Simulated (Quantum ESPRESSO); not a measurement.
# Near-edge structure at the Be K edge of Be2B (Fm-3m), part 3 of 3

Aim: the near-edge shape at the Be K edge of Be2B (Fm-3m), and what the core hole does to it.

Quantum ESPRESSO 7.5; X-ray absorption near-edge structure, plane-wave PAW LDA, one-electron final states by a Lanczos continued fraction.

So far. Step 8 (Spectrum with XCH, Be atom 2): Main maxima below 24 eV (height): 0.4 eV (0.30), 4.7 eV (2.18), 10.2 eV (1.28), 11.8 eV (1.42), 13.2 eV (1.42), 14.4 eV (1.47) and 16.6 eV (0.95).  Step 8 (Spectrum with XCH, Be atom 2): The total-energy difference is 113.32 eV. One term is added: -4.44 eV, since the hole is spin-paired here and a spin-polarised one costs that much less in the free atom (computed apart). The photon energy is then 108.88 eV. The tabulated edge of the element is 111.5 eV.

### 9. Another broadening

The final state's lifetime shortens with energy, so measured features broaden above the edge; the saved Lanczos coefficients are redrawn with a width that grows.

File xspectra_plot.in:

```
&input_xspectra
   calculation='xanes_dipole', edge='K'
   prefix='x', outdir='tmp', xiabs=2, xe0=6.2376
   xonly_plot=.true., x_save_file='xanes.sav'
   xniter=3000, xcheck_conv=20, xerror=0.005
   xcoordcrys=.false., xepsilon(1)=1, xepsilon(2)=0, xepsilon(3)=0
/
&plot
   xnepoint=413, xemin=-10, xemax=45, terminator=.true., cut_occ_states=.true.
   gamma_mode='variable', gamma_energy(1)=4, gamma_energy(2)=25, gamma_value(1)=0.3, gamma_value(2)=2.5
/
&pseudos
   filecore='../Be.wfc'
/
&cut_occ
   cut_desmooth=0.1, cut_stepl=0.05, cut_stepu=0.05, cut_ierror=1e-5
/
6 6 6 0 0 0
```

Run with:

```bash
$ OMP_NUM_THREADS=1 xspectra.x -in xspectra_plot.in > xspectra_plot.out
```

Output:

```text
     [... banner and references ...]
Reading input_file
     -------------------------------------------------------------------------

     calculation: xanes_dipole

     xonly_plot: TRUE
        => only the spectrum plot

     main plot parameters:
        cut_occ_states: TRUE
        gamma_mode:  variable
        -> first, constant up to point ( 4.00, 0.30) [eV]
        -> then, linear up to point (25.00, 2.50) [eV]
        -> finally, constant up to xemax
        xemin [eV]: -10.00
        xemax [eV]:  45.00
        xnepoint:  413
[...]
xemin [eV]: -10.00
        xemax [eV]:  45.00
        xnepoint:  413
        energy-dependent broadening parameter:
         -> first, constant up to point ( 4.00, 0.30) [eV]
         -> then, linear up to point (25.00, 2.50) [eV]
         -> finally, constant up to xemax
        Core level energy [eV]:  -111.5
         (from electron binding energy of neutral atoms in X-ray data booklet)

     Cross-section successfully written in xanes.dat

     -------------------------------------------------------------------------
                                END JOB XSpectra
     -------------------------------------------------------------------------
[key lines of the parts left out:]
Fermi level [eV]:   6.5987
```

Elapsed: 7.7 s, on 1 MPI rank of AMD EPYC 7R43, shared host; peak memory 0.05 GiB.

With a Lorentzian half width 0.3 eV up to 4 eV, rising linearly to 2.5 eV at 25 eV, the maxima are 0.3 eV (0.33), 4.7 eV (2.31) and 12.2 eV (1.31).

### 10. Spectrum with XCH, other settings, Be atom 2

Another set-up is tried: terminator from yes to no and limit of Lanczos steps from 3000 to 60.

File xspectra.in:

```
&input_xspectra
   calculation='xanes_dipole', edge='K'
   prefix='x', outdir='tmp', xiabs=2, xe0=6.2376
   xonly_plot=.false., x_save_file='xanes.sav'
   xniter=60, xcheck_conv=20, xerror=0.005
   xcoordcrys=.false., xepsilon(1)=1, xepsilon(2)=0, xepsilon(3)=0
/
&plot
   xnepoint=413, xemin=-10, xemax=45, terminator=.false., cut_occ_states=.true.
   xgamma=0.4
/
&pseudos
   filecore='../Be.wfc'
/
&cut_occ
   cut_desmooth=0.1, cut_stepl=0.05, cut_stepu=0.05, cut_ierror=1e-5
/
4 5 5 0 0 0
```

Run with:

```bash
$ OMP_NUM_THREADS=1 mpirun --oversubscribe --bind-to none -np 4 xspectra.x -nk 4 -in xspectra.in > xspectra.out
```

Output:

```text
     [... banner and references ...]
Reading input_file

     calculation: xanes_dipole

     xepsilon  [cartesian coordinates]:   1.000000   0.000000   0.000000

     xonly_plot: FALSE
        => complete calculation: Lanczos + spectrum plot

     filecore (core-wavefunction file): ../Be.wfc

     main plot parameters:
        cut_occ_states: TRUE
        gamma_mode:  constant
        -> using xgamma [eV]:  0.40
        xemin [eV]: -10.00
        xemax [eV]:  45.00
        xnepoint:  413
        xe0 [eV]:   6.237600 (energy zero read in input file)

[...]
Results of STEP 1 successfully written in x_save_file
     x_save_file name:
     ->  xanes.sav
     x_save_file version:  2

     ... End STEP 1 ...

     ... Begin STEP 2 ...

     The spectrum is calculated using the following parameters:
        xe0 [eV]:    6.2376
        the occupied states are elimintate from the spectrum
        xemin [eV]: -10.00
        xemax [eV]:  45.00
        xnepoint:  413
        constant broadening parameter [eV]:    0.400
        Core level energy [eV]:  -111.5
         (from electron binding energy of neutral atoms in X-ray data booklet)

     Cross-section successfully written in xanes.dat

     ... End STEP 2 ...

                                END JOB XSpectra
```

Elapsed: 23 s, on 4 MPI ranks; peak memory 0.13 GiB.

No converged result was reached; the numbers in the log don't describe the system.

The fault put into the input: a short continued fraction without a terminator.

The first core-hole run, which has the sound setting, is the one that is kept.

### 11. With and without the hole

Both curves are counted from their own zero, so only the shift of weight within the empty states shows.

```csv
E (eV),no hole,XCH
-2.0,0.03,0.04
-1.0,0.05,0.06
0.0,0.19,0.22
1.0,0.22,0.26
2.0,0.12,0.20
3.0,0.10,0.30
4.0,0.21,1.35
5.0,0.77,2.00
6.0,0.87,1.44
7.0,0.89,1.13
8.0,0.79,1.11
9.0,0.88,1.20
10.0,0.88,1.28
11.0,0.94,1.24
12.0,1.04,1.40
13.0,1.08,1.42
14.0,1.68,1.40
15.0,1.85,1.21
16.0,1.95,0.80
17.0,2.51,0.77
18.0,1.31,0.33
19.0,0.91,0.69
20.0,1.63,0.51
21.0,0.87,0.34
22.0,0.65,0.34
23.0,0.73,0.43
24.0,0.77,0.46
25.0,0.84,0.41
26.0,0.67,0.35
27.0,0.56,0.30
28.0,0.40,0.29
29.0,0.46,0.40
30.0,0.52,0.44
31.0,0.55,0.53
32.0,0.73,0.57
```

With each curve scaled to its own mean, the area from −2 to 6 eV with the hole is 5.2 against 2.2, and the centre of weight from −1 to 20 eV moves by -2.7 eV: the hole pulls the absorber's empty states down.

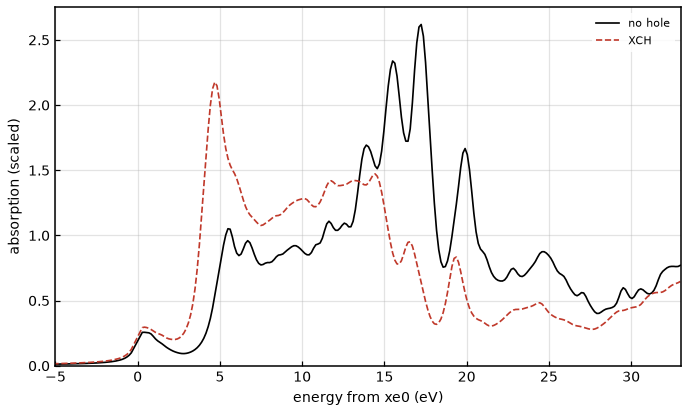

The Be K edge with and without the core hole, each from its own zero; the highest intensity below 16 eV lies at 4.7 eV with the hole.

### 12. Results

```json
{
 "absorber and edge": "Be K, atom 2 of the ground-state input (counted from 1)",
 "surroundings": "4 B at 2.02 Å and 6 Be at 2.33 Å (10-fold, site symmetry -43m)",
 "highest intensity below 16 eV": "4.7 eV above the zero, height 2.18",
 "photon energy of the zero, with the added terms": "108.9 eV (raw 113.3 eV; LDA puts this hole about 2 eV below PBE, itself good to a few eV)"
}
```

**Reading.** The Be K edge of atom 2, with 4 B at 2.02 Å and 6 Be at 2.33 Å (10-fold, site symmetry -43m), has its highest intensity of the first 16 eV at 4.7 eV above the zero, near 114 eV in photon energy (LDA puts this hole about 2 eV below PBE, itself good to a few eV), 2.2 times the mean level of the first 20 eV (Lorentzian half width 0.4 eV). With each curve scaled to its own mean, the area from −2 to 6 eV with the hole is 5.2 against 2.2, and the centre of weight from −1 to 20 eV moves by -2.7 eV: the hole pulls the absorber's empty states down. The holes are only 5.7 Å apart, so the shape is probably not converged with cell size; no larger cell was run here. Lifetime broadening is put in by hand, and intensities beyond about 20 eV depend on it and on the partial waves; weight that the partial waves miss at high energy is lost. The structure is a published determination, not relaxed.

[Banner, clock and machine lines of the logs are left out without a mark of their own.]

[Logs are printed without paths, hosts, clocks, repeated set-up lines and the standing remarks that a program may print on its own settings, such as how far it seeks lower states.]

[Hosts, paths, dates, database ids (printed as entryN), source tags and the programs' standing remarks are cut or masked in the printed files.]

[Lists of maxima count a maximum above −3 eV only where it reaches 4 % of the highest in the window and stands out from its surroundings by 2 % of it (1.5 % where it reaches 55 %); shoulders and weaker maxima are passed over, and of the rest the first, up to two pre-edge ones and the few strongest are named.]
